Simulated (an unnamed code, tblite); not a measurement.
**FeBr2: which spin state is lowest**

Is the quintet the ground state of FeBr2? Other spin states are computed and compared level by level.

Computed with the unnamed code, Gaussian basis. Level: as each input shows.

Plan: singlet, relaxed (GFN1-xTB, GFN2-xTB, PBE0-D4/def2-TZVP, PBE-D4/def2-TZVP, r2SCAN-D4/def2-TZVP, BHLYP-D4/def2-TZVP, r2SCAN0-D4/def2-TZVP, ωB97X-V/def2-TZVP, B3LYP-D4/def2-TZVP, BLYP-D4/def2-TZVP, B2PLYP/def2-TZVP, LDA/def2-TZVP, HF/def2-TZVP, r2SCANh-D4/def2-TZVP, HSE06-D4/def2-TZVP, revPBE-D4/def2-TZVP, B97M-V/def2-TZVP, PBE-QIDH/def2-TZVP, LC-ωPBE/def2-TZVP, CAM-B3LYP-D4/def2-TZVP, PBE+5HF/def2-TZVP, PBE+10HF/def2-TZVP, PBE+15HF/def2-TZVP, PBE+35HF/def2-TZVP, PBE+50HF/def2-TZVP, HF/STO-3G, MP2/def2-TZVP); triplet, relaxed (GFN1-xTB, GFN2-xTB, PBE0-D4/def2-TZVP, PBE-D4/def2-TZVP, r2SCAN-D4/def2-TZVP, BHLYP-D4/def2-TZVP, r2SCAN0-D4/def2-TZVP, ωB97X-V/def2-TZVP); the quintet's energies come from earlier runs.

5 further runs of the same task are left out: 5 that didn't finish.

## 1. The structure

The quintet was relaxed beforehand with PBE-D4/def2-TZVP.

3 atoms, charge 0, spin multiplicity 5.

Atoms are counted from 1 here; the program's logs count them from 0.

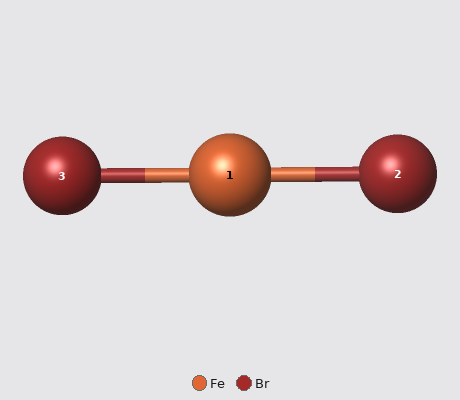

The geometry (iron orange, bromine red); atoms are numbered from 1 in the order of the file.

Formally the metal is d6. No spin-orbit coupling is included.

## 2. Relaxing the singlet

File in.yaml:

```yaml
crystal:
  periodic: [false, false, false]
  atoms:
    - {symbol: Fe, position_ang: [-0.001162, -0.000674, -0.000039]}
    - {symbol: Br, position_ang: [-0.052576, -0.040994, 2.268093]}
    - {symbol: Br, position_ang: [0.053738, 0.041658, -2.268054]}
basis:
  gaussian: {orbitals: def2-TZVP}
hamiltonian: {xc: pbe, dispersion: d4}
scf: {lower_state_search: "off"}
output: {orbitals: {seedname: orbitals}}
relax: {f_tol: 0.02, max_steps: 100}
```

Launch:

```
dft run in.yaml --threads 2 --pin off --events-out ev --progress --plain --max-ram 4352MiB
```

The log of the run, shortened:

```text
Functional definition: PBE
  name "PBE"
  cite "Perdew, Burke & Ernzerhof, Phys. Rev. Lett. 77, 3865 (1996) doi:10.1103/PhysRevLett.77.3865"
  parent pbe
[...]
1188 factors; their error is unknown
[...]
mean field -174453.28533213 eV, -6411.0399872719 hartree, gradient 1.3e-6 eV, S^2 0.000000; 0 other end points of the search recorded, 0 dependent functions left out
[...]
reference -174453.28536834 eV, -6411.0399886025 hartree; 48, 48 occupied and 93, 93 virtual orbitals, 1188 factors
relax step   1: F+E_penalty+E_count = -174453.36658697 eV  Δ(F+E_penalty+E_count) = +0.000e0 eV  max|allowed force component| = 8.311e-1 eV/Å  Δτ_max = 0.0000 Å  (268 SCF iters, accepted)
[...]
relax step   3: F+E_penalty+E_count = -174453.42791173 eV  Δ(F+E_penalty+E_count) = -2.430e-3 eV  max|allowed force component| = 1.677e-2 eV/Å  Δτ_max = 0.0146 Å  (106 SCF iters, accepted)
Total energy: -174453.42794779 eV, -6411.0452283007 hartree
Atom 0 at    -0.001062    -0.000616    -0.000036 Å, force     0.000054     0.000031     0.000000 eV/Å
Atom 1 at    -0.050959    -0.039727     2.196979 Å, force    -0.000420    -0.000321     0.016768 eV/Å
Atom 2 at     0.052021     0.040333    -2.196943 Å, force     0.000366     0.000290    -0.016769 eV/Å
Dipole moment:    -0.000306    -0.000176    -0.000010 e Å
Checks for a lower state left out: stability, starts, cluster_reference, orbital_swaps, neighbouring_geometries, increment
```

Run time: 34 s. Hardware: 2 threads of Intel Xeon Platinum 8375C at 2.90GHz, shared host.

The steps of the relaxation:

```
step  energy from step 1 (eV)  largest force component (eV/Å)
   1                   0.0000                          0.8311
   2                  -0.0589                          0.1810
   3                  -0.0613                          0.0168
```

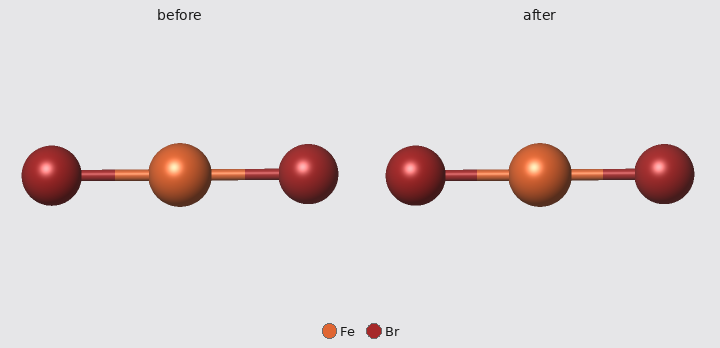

Before and after, at one scale.

Close pairs (by a distance rule), those that changed most:

```
   bond  before (Å)  after (Å)  change (Å)
Fe1–Br3       2.269      2.198      -0.071
Fe1–Br2       2.269      2.198      -0.071
```

## 3. Singlet, first pass, PBE0-D4/def2-SVP

start.molden holds the orbitals of an earlier run on this state, given as this run's starting guess.

File in.yaml:

```yaml
crystal:
  periodic: [false, false, false]
  atoms:
    - {symbol: Fe, position_ang: [-0.001062, -0.000616, -0.000036]}
    - {symbol: Br, position_ang: [-0.050959, -0.039727, 2.196979]}
    - {symbol: Br, position_ang: [0.052021, 0.040333, -2.196943]}
basis:
  gaussian: {orbitals: def2-SVP, initial_orbitals: start.molden}
hamiltonian: {xc: pbe0, dispersion: d4}
output: {orbitals: {seedname: orbitals}}
```

The command is unchanged.

The log of the run, shortened:

```text
Functional definition: PBE0
  name "PBE0"
  cite "Adamo & Barone, J. Chem. Phys. 110, 6158 (1999) doi:10.1063/1.478522"
  cite "Perdew, Burke & Ernzerhof, Phys. Rev. Lett. 77, 3865 (1996) doi:10.1103/PhysRevLett.77.3865"
  parent pbe
[...]
941 factors; integrals over basis functions are off by at most 7.8e-4 eV
[...]
mean field -174435.83000399 eV, -6410.3985157943 hartree, gradient 6.1e-6 eV, S^2 0.000000; 8 other end points of the search recorded, 0 dependent functions left out
reference -174435.83003914 eV, -6410.3985170862 hartree; 48, 48 occupied and 47, 47 virtual orbitals, 941 factors
Total energy: -174435.90260363 eV, -6410.4011837819 hartree
```

It took 45 s on 2 threads of Intel Xeon Platinum 8375C at 2.90GHz, shared host.

HOMO -8.23 eV, LUMO -4.11 eV.

## 4. Singlet, GFN1-xTB

Tight binding, by tblite at 300 K electronic temperature and without a spin-polarisation term:

```python
tblite.interface.Calculator('GFN1-xTB', numbers, positions, charge=0, uhf=0).singlepoint()
```

Energy -292.8300 eV, HOMO -11.63 eV, LUMO -11.54 eV.

## 5. Singlet, GFN2-xTB

Tight binding, by tblite at 300 K electronic temperature and without a spin-polarisation term:

```python
tblite.interface.Calculator('GFN2-xTB', numbers, positions, charge=0, uhf=0).singlepoint()
```

Energy -309.9411 eV, HOMO -10.00 eV, LUMO -9.36 eV.

## 6. Singlet, PBE0-D4/def2-TZVP

in.yaml: that of step 3 with these lines changed.

```diff
@@ -7,4 +7,5 @@
 basis:
-  gaussian: {orbitals: def2-SVP, initial_orbitals: start.molden}
+  gaussian: {orbitals: def2-TZVP, initial_orbitals: start.molden}
 hamiltonian: {xc: pbe0, dispersion: d4}
+scf: {omitted_lower_state_checks: [starts]}
 output: {orbitals: {seedname: orbitals}}
```

The command is unchanged.

The log of the run, shortened:

```text
Functional definition: PBE0
  name "PBE0"
  cite "Adamo & Barone, J. Chem. Phys. 110, 6158 (1999) doi:10.1063/1.478522"
  cite "Perdew, Burke & Ernzerhof, Phys. Rev. Lett. 77, 3865 (1996) doi:10.1103/PhysRevLett.77.3865"
  parent pbe
[...]
1091 factors; integrals over basis functions are off by at most 8.3e-4 eV
[...]
mean field -174457.71984298 eV, -6411.2029525398 hartree, gradient 1.8e-6 eV, S^2 0.000000; 0 other end points of the search recorded, 0 dependent functions left out
reference -174457.71986985 eV, -6411.2029535273 hartree; 48, 48 occupied and 93, 93 virtual orbitals, 1091 factors
Total energy: -174457.79243434 eV, -6411.2056202230 hartree
Checks for a lower state left out: starts
```

Wall time 12 s (2 threads of Intel Xeon Platinum 8375C at 2.90GHz, shared host).

HOMO -8.35 eV, LUMO -4.37 eV.

## 7. Singlet, PBE-D4/def2-TZVP

in.yaml: that of step 6 with these lines changed.

```diff
@@ -8,3 +8,3 @@
   gaussian: {orbitals: def2-TZVP, initial_orbitals: start.molden}
-hamiltonian: {xc: pbe0, dispersion: d4}
+hamiltonian: {xc: pbe, dispersion: d4}
 scf: {omitted_lower_state_checks: [starts]}
```

The command is unchanged.

The log of the run, shortened:

```text
Functional definition: PBE
  name "PBE"
  cite "Perdew, Burke & Ernzerhof, Phys. Rev. Lett. 77, 3865 (1996) doi:10.1103/PhysRevLett.77.3865"
  parent pbe
[...]
1188 factors; their error is unknown
[...]
mean field -174453.34428783 eV, -6411.0421538538 hartree, gradient 3.7e-6 eV, S^2 0.000000; 0 other end points of the search recorded, 0 dependent functions left out
reference -174453.34432389 eV, -6411.0421551790 hartree; 48, 48 occupied and 93, 93 virtual orbitals, 1188 factors
Total energy: -174453.42794779 eV, -6411.0452283006 hartree
Checks for a lower state left out: starts
```

Run time: 8.5 s. Hardware: 2 threads of Intel Xeon Platinum 8375C at 2.90GHz, shared host.

HOMO -5.69 eV, LUMO -5.70 eV. Doubts: an empty level lies below a filled one.

## 8. Singlet, r2SCAN-D4/def2-TZVP

in.yaml: that of step 7 with these lines changed.

```diff
@@ -8,3 +8,3 @@
   gaussian: {orbitals: def2-TZVP, initial_orbitals: start.molden}
-hamiltonian: {xc: pbe, dispersion: d4}
+hamiltonian: {xc: r2scan, dispersion: d4}
 scf: {omitted_lower_state_checks: [starts]}
```

Launched as before.

The log of the run, shortened:

```text
Functional definition: r2SCAN
  name "r2SCAN"
  cite "Furness, Kaplan, Ning, Perdew & Sun, J. Phys. Chem. Lett. 11, 8208 (2020) doi:10.1021/acs.jpclett.0c02405"
  cite "Furness, Kaplan, Ning, Perdew & Sun, J. Phys. Chem. Lett. 11, 9248 (2020) doi:10.1021/acs.jpclett.0c03077"
  parent r2scan
[...]
1188 factors; their error is unknown
[...]
mean field -174479.13587049 eV, -6411.9899770346 hartree, gradient 1.0e-5 eV, S^2 0.000000; 0 other end points of the search recorded, 0 dependent functions left out
reference -174479.13588097 eV, -6411.9899774196 hartree; 48, 48 occupied and 93, 93 virtual orbitals, 1188 factors
Total energy: -174479.15325175 eV, -6411.9906157841 hartree
Checks for a lower state left out: starts
```

Run time: 10 s. Hardware: 2 threads of Intel Xeon Platinum 8375C at 2.90GHz, shared host.

Report: HOMO -6.57 eV, LUMO -5.55 eV.

## 9. Singlet, BHLYP-D4/def2-TZVP

in.yaml: that of step 8 with these lines changed.

```diff
@@ -8,3 +8,3 @@
   gaussian: {orbitals: def2-TZVP, initial_orbitals: start.molden}
-hamiltonian: {xc: r2scan, dispersion: d4}
+hamiltonian: {xc: {name: BHLYP}, dispersion: d4}
 scf: {omitted_lower_state_checks: [starts]}
```

The command is unchanged.

The log of the run, shortened:

```text
Functional definition: BHLYP
  name "BHLYP"
  cite "Becke, J. Chem. Phys. 98, 1372 (1993) doi:10.1063/1.464304"
  cite "Becke, Phys. Rev. A 38, 3098 (1988) doi:10.1103/PhysRevA.38.3098"
  cite "Lee, Yang & Parr, Phys. Rev. B 37, 785 (1988) doi:10.1103/PhysRevB.37.785"
[...]
1091 factors; integrals over basis functions are off by at most 8.3e-4 eV
[...]
mean field -174478.50149262 eV, -6411.9666640777 hartree, gradient 4.6e-6 eV, S^2 0.000000; 0 other end points of the search recorded, 0 dependent functions left out
reference -174478.50164591 eV, -6411.9666697111 hartree; 48, 48 occupied and 93, 93 virtual orbitals, 1091 factors
Total energy: -174478.64832764 eV, -6411.9720601654 hartree
Checks for a lower state left out: starts
```

It took 16 s on 2 threads of Intel Xeon Platinum 8375C at 2.90GHz, shared host.

From the report: HOMO -10.05 eV, LUMO -2.46 eV.

## 10. Singlet, r2SCAN0-D4/def2-TZVP

in.yaml: that of step 9 with these lines changed.

```diff
@@ -8,3 +8,3 @@
   gaussian: {orbitals: def2-TZVP, initial_orbitals: start.molden}
-hamiltonian: {xc: {name: BHLYP}, dispersion: d4}
+hamiltonian: {xc: {name: r2SCAN0}, dispersion: d4}
 scf: {omitted_lower_state_checks: [starts]}
```

Same command.

The log of the run, shortened:

```text
Functional definition: r2SCAN0
  name "r2SCAN0"
  cite "Bursch, Neugebauer, Ehlert & Grimme, J. Chem. Phys. 156, 134105 (2022) doi:10.1063/5.0086040"
  cite "Furness, Kaplan, Ning, Perdew & Sun, J. Phys. Chem. Lett. 11, 8208 (2020) doi:10.1021/acs.jpclett.0c02405"
  cite "Furness, Kaplan, Ning, Perdew & Sun, J. Phys. Chem. Lett. 11, 9248 (2020) doi:10.1021/acs.jpclett.0c03077"
  parent r2scan
[...]
1091 factors; integrals over basis functions are off by at most 8.3e-4 eV
[...]
mean field -174477.51911586 eV, -6411.9305623976 hartree, gradient 7.0e-6 eV, S^2 0.000000; 0 other end points of the search recorded, 0 dependent functions left out
reference -174477.51912405 eV, -6411.9305626987 hartree; 48, 48 occupied and 93, 93 virtual orbitals, 1091 factors
Total energy: -174477.54198074 eV, -6411.9314026665 hartree
Checks for a lower state left out: starts
```

It took 16 s on 2 threads of Intel Xeon Platinum 8375C at 2.90GHz, shared host.

From the report: HOMO -8.79 eV, LUMO -4.17 eV.

## 11. Singlet, ωB97X-V/def2-TZVP

in.yaml: that of step 10 with these lines changed.

```diff
@@ -8,3 +8,3 @@
   gaussian: {orbitals: def2-TZVP, initial_orbitals: start.molden}
-hamiltonian: {xc: {name: r2SCAN0}, dispersion: d4}
+hamiltonian: {xc: {name: wB97X-V}}
 scf: {omitted_lower_state_checks: [starts]}
```

The command is unchanged.

The log of the run, shortened:

```text
Functional definition: wB97X-V
  name "wB97X-V"
  cite "Mardirossian & Head-Gordon, Phys. Chem. Chem. Phys. 16, 9904 (2014) doi:10.1039/C3CP54374A"
  cite "Becke, J. Chem. Phys. 107, 8554 (1997) doi:10.1063/1.475007"
  cite "Vydrov & Van Voorhis, J. Chem. Phys. 133, 244103 (2010) doi:10.1063/1.3521275"
[...]
      + integral(e_c_pw_opposite_spin*poly(b97_u_opposite, cos0, cos1)) + vv10(b, c)
[...]
1091 factors; integrals over basis functions are off by at most 8.3e-4 eV
172 factors; integrals over basis functions are off by at most 6.0e-5 eV
[...]
mean field -174463.26515613 eV, -6411.4067390393 hartree, gradient 6.5e-6 eV, S^2 0.000000; 0 other end points of the search recorded, 0 dependent functions left out
reference -174463.26515445 eV, -6411.4067389774 hartree; 48, 48 occupied and 93, 93 virtual orbitals, 1091 factors
Total energy: -174463.26515445 eV, -6411.4067389774 hartree
Checks for a lower state left out: starts
```

Wall time 48 s (2 threads of Intel Xeon Platinum 8375C at 2.90GHz, shared host); peak memory 0.56 GiB.

HOMO -11.08 eV, LUMO -2.19 eV.

## 12. Singlet, B3LYP-D4/def2-TZVP

in.yaml: that of step 11 with these lines changed.

```diff
@@ -8,3 +8,3 @@
   gaussian: {orbitals: def2-TZVP, initial_orbitals: start.molden}
-hamiltonian: {xc: {name: wB97X-V}}
+hamiltonian: {xc: {name: B3LYP}, dispersion: d4}
 scf: {omitted_lower_state_checks: [starts]}
```

Same command.

The log of the run, shortened:

```text
Functional definition: B3LYP
  name "B3LYP"
  cite "Stephens, Devlin, Chabalowski & Frisch, J. Phys. Chem. 98, 11623 (1994) doi:10.1021/j100096a001"
  cite "Becke, Phys. Rev. A 38, 3098 (1988) doi:10.1103/PhysRevA.38.3098"
  cite "Lee, Yang & Parr, Phys. Rev. B 37, 785 (1988) doi:10.1103/PhysRevB.37.785"
  cite "Vosko, Wilk & Nusair, Can. J. Phys. 58, 1200 (1980) doi:10.1139/p80-159"
[...]
1091 factors; integrals over basis functions are off by at most 8.3e-4 eV
[...]
mean field -174482.86963217 eV, -6412.1271902454 hartree, gradient 2.8e-6 eV, S^2 0.000000; 0 other end points of the search recorded, 0 dependent functions left out
reference -174482.86985697 eV, -6412.1271985067 hartree; 48, 48 occupied and 93, 93 virtual orbitals, 1091 factors
Total energy: -174483.00916684 eV, -6412.1323180499 hartree
Checks for a lower state left out: starts
```

Run time: 9 s. Hardware: 2 threads of Intel Xeon Platinum 8375C at 2.90GHz, shared host.

From the report: HOMO -7.98 eV, LUMO -4.65 eV.

## 13. Singlet, BLYP-D4/def2-TZVP

in.yaml: that of step 12 with these lines changed.

```diff
@@ -8,3 +8,3 @@
   gaussian: {orbitals: def2-TZVP, initial_orbitals: start.molden}
-hamiltonian: {xc: {name: B3LYP}, dispersion: d4}
+hamiltonian: {xc: {name: BLYP}, dispersion: d4}
 scf: {omitted_lower_state_checks: [starts]}
```

Launched as before.

The log of the run, shortened:

```text
Functional definition: BLYP
  name "BLYP"
  cite "Becke, Phys. Rev. A 38, 3098 (1988) doi:10.1103/PhysRevA.38.3098"
  cite "Lee, Yang & Parr, Phys. Rev. B 37, 785 (1988) doi:10.1103/PhysRevB.37.785"
[...]
1188 factors; their error is unknown
[...]
mean field -174484.25696066 eV, -6412.1781736271 hartree, gradient 9.0e-6 eV, S^2 0.000000; 0 other end points of the search recorded, 0 dependent functions left out
reference -174484.25725849 eV, -6412.1781845721 hartree; 48, 48 occupied and 93, 93 virtual orbitals, 1188 factors
Total energy: -174484.42858212 eV, -6412.1844805995 hartree
Checks for a lower state left out: starts
```

Wall time 7 s (2 threads of Intel Xeon Platinum 8375C at 2.90GHz, shared host).

From the report: HOMO -5.68 eV, LUMO -5.50 eV.

## 14. Singlet, B2PLYP/def2-TZVP

in.yaml: that of step 13 with these lines changed.

```diff
@@ -8,4 +8,3 @@
   gaussian: {orbitals: def2-TZVP, initial_orbitals: start.molden}
-hamiltonian: {xc: {name: BLYP}, dispersion: d4}
+hamiltonian: {xc: {name: B2PLYP}}
 scf: {omitted_lower_state_checks: [starts]}
-output: {orbitals: {seedname: orbitals}}
```

The command is unchanged.

The log of the run, shortened:

```text
Functional definition: B2PLYP
  name "B2PLYP"
  cite "Grimme, J. Chem. Phys. 124, 034108 (2006) doi:10.1063/1.2148954"
  cite "Becke, Phys. Rev. A 38, 3098 (1988) doi:10.1103/PhysRevA.38.3098"
  cite "Lee, Yang & Parr, Phys. Rev. B 37, 785 (1988) doi:10.1103/PhysRevB.37.785"
[...]
1091 factors; integrals over basis functions are off by at most 8.3e-4 eV
[...]
23 core orbitals not correlated: weight in the atoms' cores, before any rotation towards them, 1.000 or more for the frozen orbitals, at most 0.000 for the correlated occupied ones
reference -174444.39823534 eV, -6410.7133924889 hartree; 25, 25 occupied and 93, 93 virtual orbitals, 1091 factors
second order -33.88040346 eV of doubles, -0.00000000 eV of singles
Total energy: -174453.54594428 eV, -6411.0495645917 hartree
Checks for a lower state left out: starts
```

Run time: 34 s. Hardware: 2 threads of Intel Xeon Platinum 8375C at 2.90GHz, shared host.

 Doubts: restricted state is unstable towards broken spin symmetry.

## 15. Singlet, LDA/def2-TZVP

in.yaml: that of step 14 with these lines changed.

```diff
@@ -8,3 +8,4 @@
   gaussian: {orbitals: def2-TZVP, initial_orbitals: start.molden}
-hamiltonian: {xc: {name: B2PLYP}}
+hamiltonian: {xc: lda}
 scf: {omitted_lower_state_checks: [starts]}
+output: {orbitals: {seedname: orbitals}}
```

The command is unchanged.

The log of the run, shortened:

```text
Functional definition: SPW92
  name "SPW92"
  cite "Dirac, Proc. Camb. Phil. Soc. 26, 376 (1930) doi:10.1017/S0305004100016108"
  cite "Slater, Phys. Rev. 81, 385 (1951) doi:10.1103/PhysRev.81.385"
  cite "Perdew & Wang, Phys. Rev. B 45, 13244 (1992) doi:10.1103/PhysRevB.45.13244"
[...]
1188 factors; their error is unknown
[...]
mean field -174220.43469780 eV, -6402.4828842921 hartree, gradient 5.6e-6 eV, S^2 0.000000; 0 other end points of the search recorded, 0 dependent functions left out
reference -174220.43473185 eV, -6402.4828855435 hartree; 48, 48 occupied and 93, 93 virtual orbitals, 1188 factors
Total energy: -174220.43473185 eV, -6402.4828855435 hartree
Checks for a lower state left out: starts
```

Run time: 5 s. Hardware: 2 threads of Intel Xeon Platinum 8375C at 2.90GHz, shared host.

From the report: HOMO -5.66 eV, LUMO -6.02 eV. Doubts: an empty level lies below a filled one.

## 16. Singlet, HF/def2-TZVP

in.yaml: that of step 15 with these lines changed.

```diff
@@ -8,3 +8,3 @@
   gaussian: {orbitals: def2-TZVP, initial_orbitals: start.molden}
-hamiltonian: {xc: lda}
+hamiltonian: {xc: hf}
 scf: {omitted_lower_state_checks: [starts]}
```

Launched as before.

The log of the run, shortened:

```text
Functional definition: HF
  name "HF"
  cite "Fock, Z. Phys. 61, 126 (1930) doi:10.1007/BF01340294"
  parent pbe
[...]
1091 factors; integrals over basis functions are off by at most 8.3e-4 eV
[...]
mean field -174349.63776771 eV, -6407.2310095342 hartree, gradient 3.4e-6 eV, S^2 0.000000; 0 other end points of the search recorded, 0 dependent functions left out
reference -174349.63776771 eV, -6407.2310095342 hartree; 48, 48 occupied and 93, 93 virtual orbitals, 1091 factors
Total energy: -174349.63776771 eV, -6407.2310095342 hartree
Checks for a lower state left out: starts
```

Wall time 8 s (2 threads of Intel Xeon Platinum 8375C at 2.90GHz, shared host).

From the report: HOMO -11.71 eV, LUMO 1.69 eV.

## 17. Singlet, r2SCANh-D4/def2-TZVP

in.yaml: that of step 16 with these lines changed.

```diff
@@ -8,3 +8,3 @@
   gaussian: {orbitals: def2-TZVP, initial_orbitals: start.molden}
-hamiltonian: {xc: hf}
+hamiltonian: {xc: {name: r2SCANh}, dispersion: d4}
 scf: {omitted_lower_state_checks: [starts]}
```

The command is unchanged.

The log of the run, shortened:

```text
Functional definition: r2SCANh
  name "r2SCANh"
  cite "Bursch, Neugebauer, Ehlert & Grimme, J. Chem. Phys. 156, 134105 (2022) doi:10.1063/5.0086040"
  cite "Furness, Kaplan, Ning, Perdew & Sun, J. Phys. Chem. Lett. 11, 8208 (2020) doi:10.1021/acs.jpclett.0c02405"
  cite "Furness, Kaplan, Ning, Perdew & Sun, J. Phys. Chem. Lett. 11, 9248 (2020) doi:10.1021/acs.jpclett.0c03077"
  parent r2scan
[...]
1091 factors; integrals over basis functions are off by at most 8.3e-4 eV
[...]
mean field -174478.42720254 eV, -6411.9639339676 hartree, gradient 4.3e-6 eV, S^2 0.000000; 0 other end points of the search recorded, 0 dependent functions left out
reference -174478.42721211 eV, -6411.9639343195 hartree; 48, 48 occupied and 93, 93 virtual orbitals, 1091 factors
Total energy: -174478.44722615 eV, -6411.9646698219 hartree
Checks for a lower state left out: starts
```

It took 17 s on 2 threads of Intel Xeon Platinum 8375C at 2.90GHz, shared host.

Report: HOMO -7.49 eV, LUMO -5.03 eV.

## 18. Singlet, HSE06-D4/def2-TZVP

in.yaml: that of step 17 with these lines changed.

```diff
@@ -8,3 +8,3 @@
   gaussian: {orbitals: def2-TZVP, initial_orbitals: start.molden}
-hamiltonian: {xc: {name: r2SCANh}, dispersion: d4}
+hamiltonian: {xc: hse06, dispersion: d4}
 scf: {omitted_lower_state_checks: [starts]}
```

Same command.

The log of the run, shortened:

```text
Functional definition: HSE06
  name "HSE06"
  cite "Heyd, Scuseria & Ernzerhof, J. Chem. Phys. 118, 8207 (2003) doi:10.1063/1.1564060"
  cite "Krukau, Vydrov, Izmaylov & Scuseria, J. Chem. Phys. 125, 224106 (2006) doi:10.1063/1.2404663"
  cite "Heyd & Scuseria, J. Chem. Phys. 120, 7274 (2004) doi:10.1063/1.1668634"
  cite "Ernzerhof & Perdew, J. Chem. Phys. 109, 3313 (1998) doi:10.1063/1.476928"
[...]
1091 factors; integrals over basis functions are off by at most 8.3e-4 eV
61 factors; integrals over basis functions are off by at most 1.6e-6 eV
[...]
mean field -174457.79772806 eV, -6411.2058147636 hartree, gradient 7.4e-6 eV, S^2 0.000000; 0 other end points of the search recorded, 0 dependent functions left out
reference -174457.79776386 eV, -6411.2058160795 hartree; 48, 48 occupied and 93, 93 virtual orbitals, 1091 factors
Total energy: -174457.86812566 eV, -6411.2084018280 hartree
Checks for a lower state left out: starts
```

Wall time 11 s (2 threads of Intel Xeon Platinum 8375C at 2.90GHz, shared host).

Report: HOMO -7.93 eV, LUMO -4.75 eV.

(Part 1 of 3 ends here.)
